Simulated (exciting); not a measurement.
# NaCl: what the fields show

Input

```
<input>
  <title>NaCl</title>
  <structure speciespath="./" tshift="false">
    <crystal scale="1">
      <basevect>6.618179936403 0.000000000000 0.000000000000</basevect>
      <basevect>0.000000000000 6.618179936403 0.000000000000</basevect>
      <basevect>0.000000000000 0.000000000000 6.618179936403</basevect>
    </crystal>
    <species speciesfile="Cl.xml" rmt="1.9">
      <atom coord="0.500000000000 0.500000000000 0.500000000000"/>
    </species>
    <species speciesfile="Na.xml" rmt="2">
      <atom coord="0.000000000000 0.000000000000 0.000000000000"/>
    </species>
  </structure>
  <groundstate do="fromscratch" ngridk="8 8 8" rgkmax="7.5" gmaxvr="14" lmaxapw="10" lmaxmat="10" lmaxvr="8" xctype="LDA_PW" stype="Fermi Dirac" swidth="0.00183747" nempty="10" ValenceRelativity="iora*" epsengy="1e-05" epspot="1e-05" maxscl="60" outputlevel="normal"/>
  <properties>
    <bandstructure>
      <plot1d>
        <path steps="80">
          <point coord="0 0 0" label="G"/>
          <point coord="0 0.5 0" label="X"/>
          <point coord="0.5 0.5 0" label="M"/>
          <point coord="0 0 0" label="G"/>
          <point coord="0.5 0.5 0.5" label="R"/>
          <point coord="0 0.5 0" label="X" breakafter="true"/>
          <point coord="0.5 0.5 0" label="M"/>
          <point coord="0.5 0.5 0.5" label="R"/>
        </path>
      </plot1d>
    </bandstructure>
    <dos nwdos="300" winddos="-0.6 0.5" inttype="tetra" ngrdos="100" nsmdos="0"/>
    <chargedensityplot>
      <plot3d>
        <box grid="18 18 18">
          <origin coord="0 0 0"/>
          <point coord="1 0 0"/>
          <point coord="0 1 0"/>
          <point coord="0 0 1"/>
        </box>
      </plot3d>
    </chargedensityplot>
    <elfplot>
      <plot3d>
        <box grid="18 18 18">
          <origin coord="0 0 0"/>
          <point coord="1 0 0"/>
          <point coord="0 1 0"/>
          <point coord="0 0 1"/>
        </box>
      </plot3d>
    </elfplot>
    <exccplot>
      <plot3d>
        <box grid="18 18 18">
          <origin coord="0 0 0"/>
          <point coord="1 0 0"/>
          <point coord="0 1 0"/>
          <point coord="0 0 1"/>
        </box>
      </plot3d>
    </exccplot>
  </properties>
</input>
```

Command:

```sh
OMP_NUM_THREADS=1 exciting_smp
```

Below, planes, directions and counts refer to the conventional cell (a = 3.50 Å, b = 3.50 Å, c = 3.50 Å, α = 90.00°, β = 90.00°, γ = 90.00°).

Space group Pm-3m; a structure from a database of computed crystals, not necessarily the ambient phase.

These are results of Kohn-Sham DFT of a periodic cell, LDA, all-electron LAPW+lo, shipped species files in exciting sodium, not measurements.

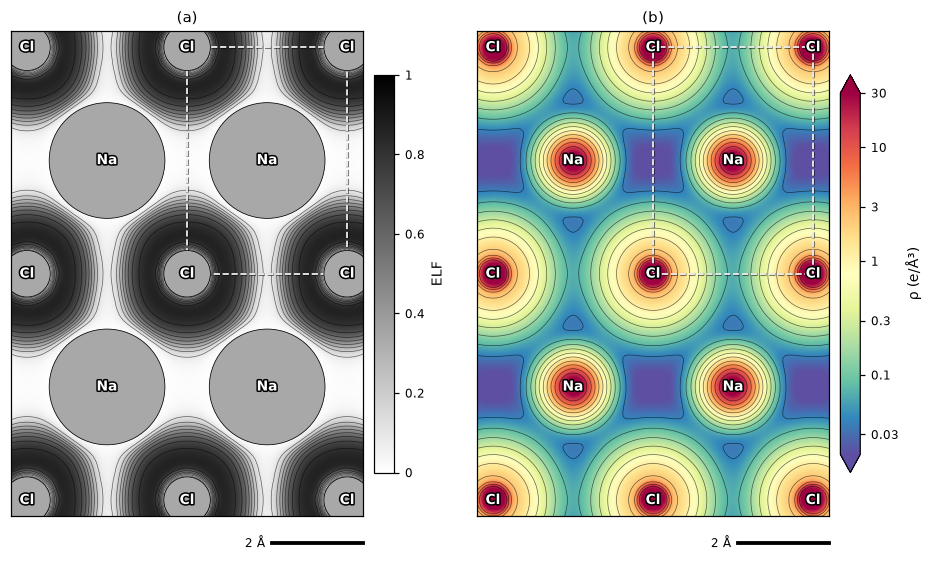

Figure 1. (a) electron localisation function; (b) electron density on the (110) plane of the conventional cell. Grey discs cover the atomic cores in the ELF map.

Q: What do the fields say about this system?

A:
- The plane passes through Cl and Na nuclei.
- Na–Cl (3.03 Å): the density is about 0.09 e/Å³ at the midpoint; the ELF peaks at about 0.85 in the valence shell of Cl, 0.9 Å from its nucleus, and is about 0.35 at the midpoint (a closed-shell, largely ionic contact).
- Between the atoms the lowest density in this plane is 0.02 e/Å³.

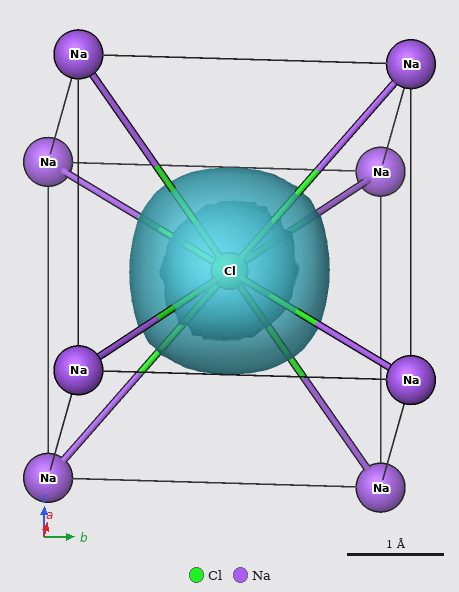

Figure 2. Isosurface of the ELF at 0.8 (cyan), seen at an oblique angle. Only the valence region is drawn (cores and ρ < 0.01 e/Å³ removed). Sticks mark near contacts.

Q: Identify the bonds, lone pairs and shells in this picture.

A: The ELF exceeds this value in one region wrapped around Cl (its valence shell), counted in one cell of 2 atoms. Regions shared between cells count once.

Q: Does the calculation make it a metal, or give it a gap?

A: It is gapped, with a Kohn–Sham gap of 3.6 eV on the k-point mesh (the band edges may lie off the mesh, which would make the gap smaller).

Cost: the LDA band structure behind this (2 atoms in its input) took 73 s of wall time on one thread of Arm Neoverse V2. The host was shared, so the time is rough.
